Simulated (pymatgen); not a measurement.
# CaB₂C₂ seen with X-rays and with neutrons

CaB₂C₂ in the tetragonal space group P4₂/mmc; a = 3.790 Å and c = 7.619 Å (computed by DFT). Both patterns were computed from this one structure by kinematic theory, for Cu Kα radiation (1.5418 Å) and neutrons of 1.225 Å (nuclear scattering alone). The axis d doesn’t depend on the wavelength, so lines of the same planes stand at the same place.

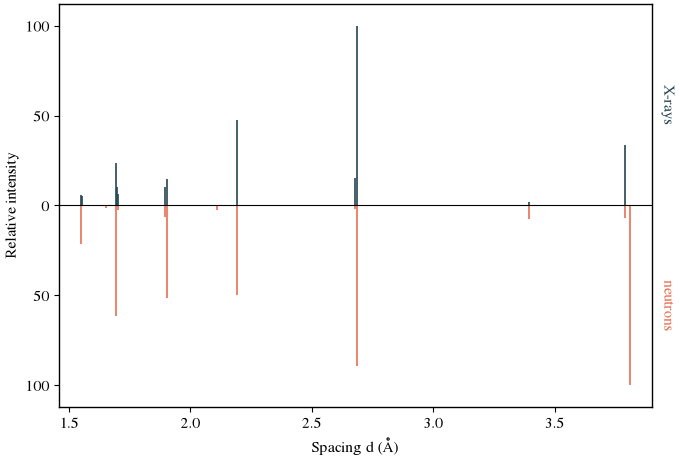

In the range that both cover, (102) (d = 2.687 Å) is the strongest line with X-rays and (002) (d = 3.809 Å) with neutrons. (210) goes from 23 % with X-rays to 62 % with neutrons. (100) goes from 33 % with X-rays to 7 % with neutrons. X-rays scatter from electrons, so Ca with 20 of them outweighs B with 5, and the atoms' scattering falls off towards small d. Neutrons scatter from nuclei, without such a fall-off, and with scattering lengths that have nothing to do with the number of electrons: 4.7 fm for Ca, 6.6 fm for C and 5.3 fm for B. The X-ray pattern was computed with B factors of 0.8 to 1.1 Å², the neutron pattern with B factors of 1.0 to 1.2 Å². Both patterns are scaled to their strongest line in the range shown, and some weak lines are left out. The run says nothing on whether this crystal structure is the stable one.

What the underlying runs cost (pymatgen, CaB2C2), all on 1 thread of Arm Neoverse V1, shared host:

| run | wall time |
| --- | --- |
| X-ray powder pattern | 1.9 s |
| neutron powder pattern | 1.6 s |
